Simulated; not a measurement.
# The vacancy V_P in BP (F-43m) at charge +3

One charge state (+3) of a vacancy in BP (F-43m), run in a cell of 54 host atoms with 1 P taken out.

Method: plane-wave PAW DFT, r2SCAN; relaxation and single points of a defect supercell at fixed charge in a uniform background.

### 1. The structure

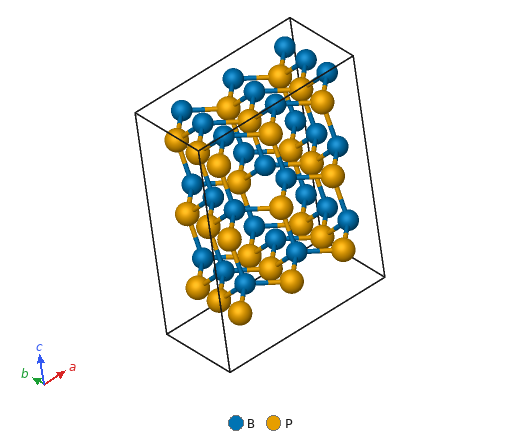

Start, viewed slightly off an axis; boron blue, phosphorus orange.

The cell holds 53 atoms: 27 B and 26 P. Cell: a = 9.623 Å, b = 9.623 Å, c = 9.623 Å, α = 60.0°, β = 60.0°, γ = 60.0°. It derives from BP (space group F-43m). Nearest the centre at fractional (0.250, 0.583, 0.583): B34 at 1.96 Å, B16 at 1.96 Å, B28 at 1.96 Å, B32 at 1.96 Å, P15 at 3.21 Å, P21 at 3.21 Å, P6 at 3.21 Å, P13 at 3.21 Å. The cell carries charge +3.

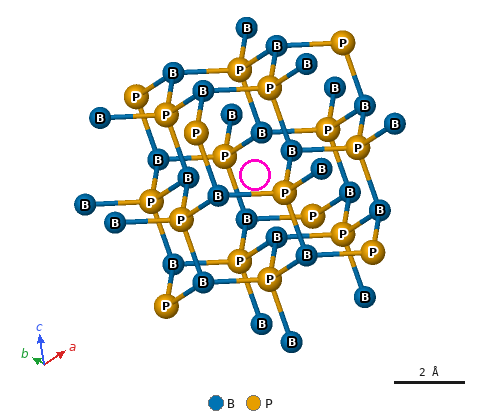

The atoms within 5 Å of the centre. A ring marks the centre wherever it is empty.

As a file:

```xyz
53
Lattice="0.0000 6.8048 6.8048 6.8048 0.0000 6.8048 6.8048 6.8048 0.0000" Properties=species:S:1:pos:R:3 pbc="T T T"
B     0.0000    0.0000    0.0000
P     3.4024    3.4024    3.4024
B     2.2683    2.2683    0.0000
P     5.6707    5.6707    3.4024
B     4.5365    4.5365    0.0000
P     7.9389    7.9389    3.4024
B     2.2683    0.0000    2.2683
P     5.6707    3.4024    5.6707
B     4.5365    2.2683    2.2683
B     6.8048    4.5365    2.2683
P    10.2072    7.9389    5.6707
B     4.5365    0.0000    4.5365
P     7.9389    3.4024    7.9389
B     6.8048    2.2683    4.5365
P    10.2072    5.6707    7.9389
B     9.0731    4.5365    4.5365
P    12.4755    7.9389    7.9389
B     0.0000    2.2683    2.2683
P     3.4024    5.6707    5.6707
B     2.2683    4.5365    2.2683
P     5.6707    7.9389    5.6707
B     4.5365    6.8048    2.2683
P     7.9389   10.2072    5.6707
B     2.2683    2.2683    4.5365
P     5.6707    5.6707    7.9389
B     4.5365    4.5365    4.5365
P     7.9389    7.9389    7.9389
B     6.8048    6.8048    4.5365
P    10.2072   10.2072    7.9389
B     4.5365    2.2683    6.8048
P     7.9389    5.6707   10.2072
B     6.8048    4.5365    6.8048
P    10.2072    7.9389   10.2072
B     9.0731    6.8048    6.8048
P    12.4755   10.2072   10.2072
B     0.0000    4.5365    4.5365
P     3.4024    7.9389    7.9389
B     2.2683    6.8048    4.5365
P     5.6707   10.2072    7.9389
B     4.5365    9.0731    4.5365
P     7.9389   12.4755    7.9389
B     2.2683    4.5365    6.8048
P     5.6707    7.9389   10.2072
B     4.5365    6.8048    6.8048
P     7.9389   10.2072   10.2072
B     6.8048    9.0731    6.8048
P    10.2072   12.4755   10.2072
B     4.5365    4.5365    9.0731
P     7.9389    7.9389   12.4755
B     6.8048    6.8048    9.0731
P    10.2072   10.2072   12.4755
B     9.0731    9.0731    9.0731
P    12.4755   12.4755   12.4755
```

Screening for the image-charge correction: ε∞ = 9.31, ε0 = 9.42, computed on the host (DFPT, PBEsol, on the r2SCAN cell), and a cell off the functional's own equilibrium shifts the ionic part.

The cell's shortest repeat is 9.6 Å.

### 2. Relaxing the atoms, r2SCAN

Random displacements of about 0.05 Å break the site symmetry at the start, so that the relaxation can reach a distorted minimum if there is one. Forces are taken on a 2×2×2 shifted mesh. The cell holds 3 electrons fewer than the neutral one, with a uniform background that keeps it neutral on the whole.

Contents of qp3.relax/input.yaml:

```yaml
crystal:
  lattice:
    - [0.0, 2.26826757, 2.26826757]
    - [2.26826757, 0.0, 2.26826757]
    - [2.26826757, 2.26826757, 0.0]
  atoms:
    - { symbol: B, position: [0.0, 0.0, 0.0] }
    - { symbol: P, position: [0.75, 0.75, 0.75] }
  supercell: [3, 3, 3]
  defects: [{ vacancy: 9 }]
total_charge: 3
basis:
  ecutwfc: 500
  xc_grid: 2
hamiltonian:
  xc: r2scan
kpoints:
  mp_grid: { grid: [2, 2, 2], shift: [0.5, 0.5, 0.5] }
scf:
  occupations: { method: fixed }
  max_iter: 60
output:
  forces: true
  charged_corrections: { epsilon: 9.31, static_epsilon: 9.42 }
relax:
  f_tol: 0.02
  max_steps: 80
  random_displacement: { amplitude: 0.05, seed: 3617 }
checkpoint:
  write: "../qp3.relax.run"
  compress: false
  write_wavefunctions: true
  write_every: 100000
```

On the command line:

```bash
$ dft run input.yaml --threads 4 --pin off --max-ram 7536MiB --backend cpu --events-out ev --progress --plain --runs-dir out
```

Numbers of over 12 decimals in the logs are rounded to 6 here.

Output:

```text
[... repeated set-up lines and file paths are left out, and long positions are rounded to six places ...]
Engine: dft, aarch64-unknown-linux-gnu
Pseudopotentials: kind: paw
Pseudopotential: B, paw, valence charge 3, recommended cutoff 500 eV (meta_gga), B.paw
Pseudopotential: P, paw, valence charge 5, recommended cutoff 500 eV (meta_gga), P.paw
Functional definition: r2SCAN
  parameter k0 = 0.174
  parameter k1 = 0.065
  parameter a1 = 4.9479
  exchange = r2scan_x(k0 = k0, k1 = k1, a1 = a1)
  correlation = r2scan_c
Crystal: 53 atoms, lattice volume = 630.197 Å³
Basis set: ecut = 500 eV, 16049 PW (Γ), exchange–correlation on 144×144×144 points (8 copies of the dense FFT grid, shifted against one another)
Bands: 157, of which v1, the nominal top of the filled ones, is band 104 counted from 1 (103 counted from 0)
Symmetry: 1 space group operations
k-points: 4 of 8 (time reversal used)
Non-local potential: B, projectors of the file, l = 0: 2, l = 1: 2, l = 2: 1
Non-local potential: P, projectors of the file, l = 0: 2, l = 1: 2, l = 2: 2
PAW form: soft (Blöchl's): semilocal exchange-correlation on the pseudo side does not see the compensation charge
PAW frozen core: B, regenerated for the run's functional (the file was generated under x = pbe(κ = 0.804, μ = 0.219515), c = pbe(β = 0.066725))
PAW frozen core: P, regenerated for the run's functional (the file was generated under x = pbe(κ = 0.804, μ = 0.219515), c = pbe(β = 0.066725))
PAW one-centre angular grid: B, 302 points (default); XC on 160 Gauss nodes
PAW one-centre angular grid: P, 302 points (default); XC on 160 Gauss nodes
Initial density: superposition of atomic densities (neutral atoms scaled as one to the charged cell's electrons: chi_scale 0, normalization atom), corrected by the library's trained network
Initial wavefunctions: pseudopotential atomic-orbital guess
Functional: x = r2scan, c = r2scan; τ floored in thin density (d = 2e-4 eV/Å³)
SCF iter   1: F=—  HF=-24009.663354 eV  |F-HF|=—  |Δ(HF+E_count)|=         —  Δρ=1.18e-2  dr2=4.16e0  dr2_τ=3.12e0  ethr=1.77e-3  ⟨swp⟩=5.0  Hψ=2215  notcnv=0  defer=198
preconditioner: auto → Resta (q_TF=auto, 2.268 Å⁻¹)  ε∞=4.6  [insulator: Δε(μ)=0.179 eV  Ē_g=11.287 eV  n_scr=136 (ndim 8)  ℏωp=21.3 eV  f_vac=0.000  ε∞_Penn≈4.6]
SCF iter   2: F=—  HF=-24010.088908 eV  |F-HF|=—  |Δ(HF+E_count)|=   4.26e-1  Δρ=4.75e-3  dr2=1.38e-1  dr2_τ=2.41e-2  ethr=1.77e-3  ⟨swp⟩=3.5  Hψ=830  notcnv=0  defer=203
SCF iter   3: F=—  HF=-24010.085572 eV  |F-HF|=—  |Δ(HF+E_count)|=   3.34e-3  Δρ=2.61e-3  dr2=3.17e-2  dr2_τ=4.76e-4  ethr=6.64e-5  ⟨swp⟩=4.0  Hψ=786  notcnv=0  defer=204
SCF iter   4: F=—  HF=-24010.084355 eV  |F-HF|=—  |Δ(HF+E_count)|=   1.22e-3  Δρ=4.79e-4  dr2=2.24e-3  dr2_τ=5.43e-5  ethr=1.53e-5  ⟨swp⟩=3.0  Hψ=859  notcnv=0  defer=204
SCF iter   5: F=—  HF=-24010.084133 eV  |F-HF|=—  |Δ(HF+E_count)|=   2.23e-4  Δρ=1.41e-4  dr2=4.04e-4  dr2_τ=6.36e-6  ethr=1.08e-6  ⟨swp⟩=2.8  Hψ=881  notcnv=0  defer=204
SCF iter   6: F=—  HF=-24010.084101 eV  |F-HF|=—  |Δ(HF+E_count)|=   3.16e-5  Δρ=4.81e-5  dr2=5.57e-5  dr2_τ=9.57e-7  ethr=1.94e-7  ⟨swp⟩=2.5  Hψ=673  notcnv=0  defer=204
SCF iter   7: F=-24010.084096 eV  HF=-24010.084097 eV  |F-HF|=1.44e-6  |Δ(HF+E_count)|=   3.92e-6  Δρ=1.34e-5  dr2=3.01e-6  dr2_τ=8.53e-8  ethr=4.81e-9  ⟨swp⟩=5.0  Hψ=1969  notcnv=0
SCF 1 converged in 7 iterations: F = -24010.084096 eV  dr2 = 3.01e-6
  greatest PAW one-centre occupation: 0.775 electrons in one spin orbital (limit 2), on the P atom at site 30 (counted from 0), in its partial waves of l = 0
relax step   1: F+E_penalty+E_count = -24010.08409569 eV  Δ(F+E_penalty+E_count) = +0.000e0 eV  max|allowed force component| = 1.844e0 eV/Å  Δτ_max = 0.0000 Å  (7 SCF iters, dr2 threshold 1.00e-5 eV, accepted)
[... the SCF cycles and remarks between the steps are left out from here to the last step ...]
relax step   2: F+E_penalty+E_count = -24011.42704687 eV  Δ(F+E_penalty+E_count) = -1.343e0 eV  max|allowed force component| = 9.301e-1 eV/Å  Δτ_max = 0.1481 Å  (8 SCF iters, dr2 threshold 1.00e-4 eV, accepted)
relax step   3: F+E_penalty+E_count = -24012.26148535 eV  Δ(F+E_penalty+E_count) = -8.344e-1 eV  max|allowed force component| = 3.775e-1 eV/Å  Δτ_max = 0.1781 Å  (6 SCF iters, dr2 threshold 5.41e-5 eV, accepted)
relax step   4: F+E_penalty+E_count = -24012.10531683 eV  Δ(F+E_penalty+E_count) = +1.562e-1 eV  max|allowed force component| = 7.726e-1 eV/Å  Δτ_max = 0.1943 Å  (6 SCF iters, dr2 threshold 2.35e-5 eV, rejected (line search))
relax step   5: F+E_penalty+E_count = -24012.36909225 eV  Δ(F+E_penalty+E_count) = -1.076e-1 eV  max|allowed force component| = 5.549e-2 eV/Å  Δτ_max = 0.0765 Å  (8 SCF iters, accepted)
relax step   6: F+E_penalty+E_count = -24012.37036393 eV  Δ(F+E_penalty+E_count) = -1.272e-3 eV  max|allowed force component| = 1.367e-2 eV/Å  Δτ_max = 0.0074 Å  (5 SCF iters, accepted)
relax step   7: F+E_penalty+E_count = -24012.37044906 eV  Δ(F+E_penalty+E_count) = -8.513e-5 eV  max|allowed force component| = 5.085e-3 eV/Å  Δτ_max = 0.0007 Å  (4 SCF iters, accepted)
relax step   8: F+E_penalty+E_count = -24012.37046737 eV  Δ(F+E_penalty+E_count) = -1.830e-5 eV  max|allowed force component| = 4.602e-3 eV/Å  Δτ_max = 0.0003 Å  (3 SCF iters, accepted)
relax step   9: F+E_penalty+E_count = -24012.37050083 eV  Δ(F+E_penalty+E_count) = -3.347e-5 eV  max|allowed force component| = 6.280e-3 eV/Å  Δτ_max = 0.0006 Å  (4 SCF iters, accepted)
SCF iter   1: F=—  HF=-24012.370955 eV  |F-HF|=—  |Δ(HF+E_count)|=         —  Δρ=4.73e-4  dr2=1.28e-3  dr2_τ=1.68e-4  ethr=6.95e-6  ⟨swp⟩=5.5  Hψ=1218  notcnv=0  defer=204
SCF iter   2: F=—  HF=-24012.370791 eV  |F-HF|=—  |Δ(HF+E_count)|=   1.64e-4  Δρ=2.39e-4  dr2=2.78e-4  dr2_τ=2.04e-6  ethr=6.14e-7  ⟨swp⟩=1.2  Hψ=661  notcnv=0  defer=204
SCF iter   3: F=—  HF=-24012.370742 eV  |F-HF|=—  |Δ(HF+E_count)|=   4.84e-5  Δρ=2.10e-5  dr2=2.11e-6  dr2_τ=3.04e-7  ethr=1.34e-7  ⟨swp⟩=2.0  Hψ=716  notcnv=0  defer=204
SCF iter   4: F=—  HF=-24012.370518 eV  |F-HF|=—  |Δ(HF+E_count)|=   2.24e-4  Δρ=6.80e-6  dr2=1.72e-7  dr2_τ=6.85e-9  ethr=4.81e-11  ⟨swp⟩=5.8  Hψ=2257  notcnv=0
SCF iter   5: F=-24012.370519 eV  HF=-24012.370519 eV  |F-HF|=1.46e-9  |Δ(HF+E_count)|=   1.09e-7  Δρ=1.35e-6  dr2=1.14e-8  dr2_τ=5.28e-10  ethr=4.81e-11  ⟨swp⟩=4.0  Hψ=1760  notcnv=0
SCF 10 converged in 5 iterations: F = -24012.370519 eV  dr2 = 1.14e-8
relax step  10: F+E_penalty+E_count = -24012.37051860 eV  Δ(F+E_penalty+E_count) = -1.776e-5 eV  max|allowed force component| = 1.948e-2 eV/Å  Δτ_max = 0.0023 Å  (5 SCF iters, accepted)
NSCF: frozen V_eff on 4 k-points
the band table was solved once a step of the walk had ended and its energy, with any forces and stress, was formed, with the checks that follow a solve (3720 applications of the Hamiltonian). They found nothing against the state; [...]
iter 1 solved again at ethr=5.51e-12 eV; its pass at ethr=3.10e-3 eV (dr2=1.15e-8 eV) is discarded
SCF iter   1: F=—  HF=-24012.370519 eV  |F-HF|=—  |Δ(HF+E_count)|=         —  Δρ=1.35e-6  dr2=1.15e-8  dr2_τ=5.29e-10  ethr=5.51e-12  ⟨swp⟩=1.0  Hψ=1752  notcnv=0
SCF iter   2: F=-24012.370519 eV  HF=-24012.370519 eV  |F-HF|=1.89e-9  |Δ(HF+E_count)|=   2.65e-9  Δρ=8.17e-7  dr2=3.25e-9  dr2_τ=4.08e-11  ethr=5.51e-12  ⟨swp⟩=3.0  Hψ=1217  notcnv=0
SCF 11 converged in 2 iterations: F = -24012.370519 eV  dr2 = 3.25e-9
NSCF: frozen V_eff on 4 k-points
the band table was solved once a step of the walk had ended and its energy, with any forces and stress, was formed, with the checks that follow a solve (2380 applications of the Hamiltonian). They found nothing against the state; [...]
SCF converged after 2 iterations
Free energy (F): -24012.370519 eV
Harris-Foulkes:  -24012.370519 eV  (|F-HF|=1.89e-9)
Internal energy: -24012.370519 eV  (E = F + TS)
E sigma→0 (E₀):  -24012.370519 eV
Fermi energy:    8.380298 eV
--- Per-component energies (eV) ---
  E_band       = 415.386234
  E_kinetic    = 3144.587982
  E_local      = -2118.521373  (includes V_loc(G=0)·N_el)
  E_nonlocal   = 1157.153504
  E_hartree    = 591.345729
  E_xc         = -2363.442778
  E_vxc        = -2800.937251  (∫ρ·V_xc dr)
  E_paw        = -17129.933033  (= ΣΔE_a)
  E_vpaw       = -277.456278  (= ΣTr[D̂ρ^β])
  E_aug_tail   = -0.000026  (compensation charges beyond the density's cutoff)
  E_vtau       = 127.868433  (kinetic-family band-sum trace: ∫τ·v_τ [+ j·A + Jᵃ·Aᵃ] dr)
  E_ewald      = -7290.700691
  E_core_change = -2.859832  (= ΣΔE_core)
  E_smearing   = -0.000000  (= −TS)
  E_closure    = 0.000000  (closes the sum)
  E_deformation_potential = 47.614020  (in the stress; not in F)
  Σ components = -24012.370519   (vs F -24012.370519, Δ=0.00e0)
--- Forces (eV/Å), atoms counted from 1 ---
  atom   1  B      0.00868904    -0.01672833     0.00162289
  atom   2  P     -0.00810568     0.01946665     0.00352907
  [... 3 atoms left out ...]
  atom   6  P     -0.00135087     0.00610854     0.01256276
  [... 4 atoms left out ...]
  atom  11  P     -0.00944983     0.00750177     0.00563084
  [... 1 atom left out ...]
  atom  13  P      0.00275064     0.00401891    -0.00237126
  [... 1 atom left out ...]
  atom  15  P     -0.00100417     0.01369245     0.00071456
  atom  16  B      0.00443366    -0.00620570    -0.00071933
  [... 10 atoms left out ...]
  atom  27  P     -0.01847063     0.01129320     0.00248319
  atom  28  B      0.00368215     0.00568533    -0.00188922
  [... 3 atoms left out ...]
  atom  32  B     -0.00304605    -0.00628846     0.00187344
  [... 1 atom left out ...]
  atom  34  B      0.01493165    -0.00816109     0.00345826
  [... 16 atoms left out ...]
  atom  51  P      0.00506859     0.00269316     0.00185529
  [... 2 atoms left out ...]
  max |Σ_I F_I| component: 2.01e-3 eV/Å
--- Charged-cell corrections in eV (Makov–Payne, q = +3.000 e, ε = 9.420) ---
  F (periodic)     = -24012.370519  (uncorrected; the corrections below are reported, never added to it)
  E_corr1          = +2.317363  (monopole, q²α_M/2εL)
  F Makov-Payne    = -24010.053155  (F + E_corr1; no measured alignment; for a localised charge, not one spread in a band: unchecked)
  no potential alignment in this run, which stands beside a crystal: run the host's input off dft write-host-input, and read the two finished runs by dft place-levels (neither reads a slab, a wire or a sheet, whose cell leaves a vacuum)
--- Band table (eV) ---
  k-point 0: bands = ["-7.1733", "-6.1737", "-5.5802", "-5.5793", [... 149 left out ...] "15.1574", "15.1642", "15.2118", "15.5917"]
  k-point 1: bands = ["-6.8393", "-6.5012", "-6.1418", "-5.8875", [... 149 left out ...] "15.1621", "15.2501", "15.3056", "15.4456"]
  [... further k-points left out ...]
--- Relaxed structure (10 steps of the walk, 9 accepted, 0 SCFs on fresh bases) ---
  F+E_penalty+E_count = -24012.37051860 eV   max|allowed force component| = 1.948e-2 eV/Å
  atoms:
    - { symbol: B, position: [0.000222, -0.001416, 0.000149] }
    - { symbol: P, position: [0.249758, 0.250103, 0.249810] }
    [... 3 atoms left out ...]
    - { symbol: P, position: [0.247745, 0.250923, 0.919751] }
    [... 4 atoms left out ...]
    - { symbol: P, position: [0.247751, 0.580799, 0.919617] }
    [... 1 atom left out ...]
    - { symbol: P, position: [0.247756, 0.919341, 0.251339] }
    [... 1 atom left out ...]
    - { symbol: P, position: [0.247472, 0.919641, 0.580757] }
    - { symbol: B, position: [-0.043883, 0.680914, 0.681306] }
    [... 10 atoms left out ...]
    - { symbol: P, position: [0.586133, 0.580984, 0.581287] }
    - { symbol: B, position: [0.348233, 0.288345, 0.681422] }
    [... 3 atoms left out ...]
    - { symbol: B, position: [0.348047, 0.680985, 0.289220] }
    [... 1 atom left out ...]
    - { symbol: B, position: [0.348338, 0.681128, 0.681606] }
    [... 16 atoms left out ...]
    - { symbol: P, position: [0.918315, 0.919263, 0.580919] }
    [... 2 atoms left out ...]
```

It took 2.9 min on 4 threads of Arm Neoverse V2, shared host; peak memory 2.9 GiB.

Step by step:

| step | energy less that of the first step (eV) | largest force component (eV/Å) |
| --- | --- | --- |
| 1 | 0.0000 | 1.8437 |
| 2 | -1.3430 | 0.9301 |
| 3 | -2.1774 | 0.3775 |
| 4 | -2.0212 | 0.7726 |
| 5 | -2.2850 | 0.0555 |
| 6 | -2.2863 | 0.0137 |
| 7 | -2.2864 | 0.0051 |
| 8 | -2.2864 | 0.0046 |
| 9 | -2.2864 | 0.0063 |
| 10 | -2.2864 | 0.0195 |

Relaxation step 4 was tried and not accepted.

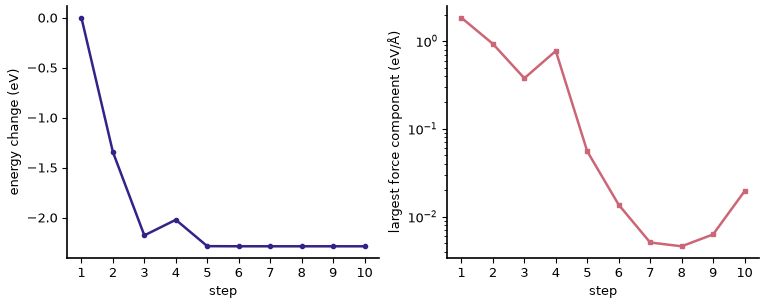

Energy and largest force along the relaxation.

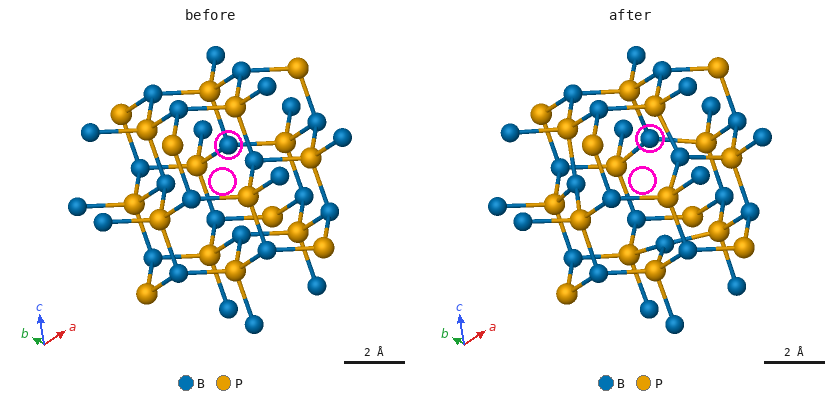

Before and after: the atoms that start within 5 Å of the centre. B34, which moves most, is ringed if it is among them. A ring with no atom in it marks the empty centre.

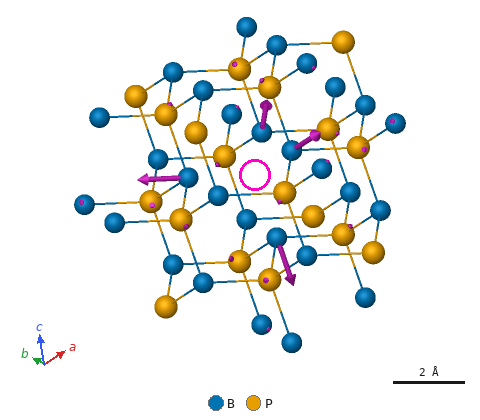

Displacements in the relaxation from the typed sites near the centre, exaggerated, the mean shift taken out; the longest in the cell stands for 0.35 Å. A ring marks the centre wherever it is empty.

The atoms that moved most (Å, from the sites as typed, ahead of the random displacement, the mean shift of all atoms taken out):

| atom | dx | dy | dz | length |
| --- | --- | --- | --- | --- |
| B34 | 0.205 | 0.203 | 0.204 | 0.353 |
| B28 | -0.201 | 0.201 | -0.201 | 0.348 |
| B32 | -0.198 | -0.201 | 0.201 | 0.347 |
| B16 | 0.201 | -0.200 | -0.198 | 0.346 |
| P15 | 0.007 | -0.036 | 0.006 | 0.037 |
| P4 | -0.006 | -0.033 | -0.007 | 0.035 |
| P51 | 0.006 | -0.006 | 0.032 | 0.033 |
| P13 | 0.032 | -0.007 | 0.006 | 0.033 |

The largest force component ends at 0.0195 eV/Å, within the tolerance of 0.02 eV/Å. The energy fell by 2.29 eV, counted from the randomly displaced start.

The atoms nearest to the centre after the run:

| atom | distance (Å) |
| --- | --- |
| B16 | 2.309 |
| B32 | 2.311 |
| B34 | 2.313 |
| B28 | 2.318 |
| P15 | 3.212 |
| P51 | 3.213 |
| P11 | 3.213 |
| P27 | 3.214 |
| P25 | 3.214 |
| P47 | 3.214 |
| P13 | 3.214 |
| P6 | 3.218 |
| P21 | 3.218 |
| P45 | 3.219 |
| P8 | 3.220 |
| P4 | 3.223 |

[end of part 1 of 2]

[Logs are printed without paths, hosts, clocks, repeated set-up lines and the standing remarks that a program may print on its own settings, such as how far it seeks lower states.]

[Hosts, paths, dates, database ids (printed as entryN), source tags and the programs' standing remarks are cut or masked in the printed files.]

[A defect's name tells the site on which it was built; relaxed atoms can leave that site.]

[For some hosts the program warned that the k-mesh of the response run may be too coarse for force constants and the static dielectric constant; such warnings are not shown here.]
